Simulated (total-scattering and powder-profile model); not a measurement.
# G(r) of LiZnBO₃ with X-rays and with neutrons

LiZnBO₃ (space group Cc, No. 9), with a = 8.807 Å, b = 5.064 Å, c = 6.010 Å and β = 119.1° (computed by DFT). Both functions were computed from this structure, cut at Q = 27 Å⁻¹.

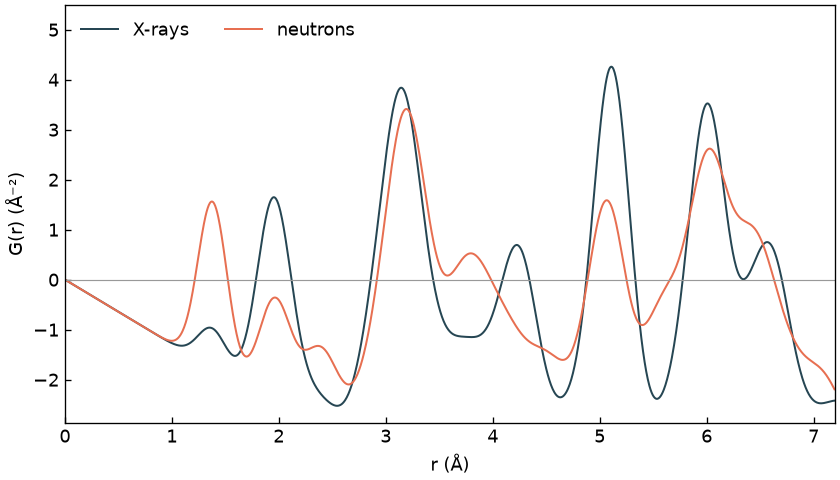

Every pair of atoms contributes at the same distance to both curves, but not with the same weight, since it counts by the product of what both atoms scatter. Zn–Zn pairs, nearest at 3.13 Å, have a weight of 8.43 with X-rays and 1.66 with neutrons (1 would be a pair of average scatterers). X-rays weigh atoms by their electrons (Zn 30, O 8, B 5 and Li 3), neutrons by nuclear scattering lengths (Zn 5.7 fm, O 5.8 fm, B 5.3 fm and Li −1.9 fm). Whether LiZnBO₃ takes this structure at room conditions isn't tested here.
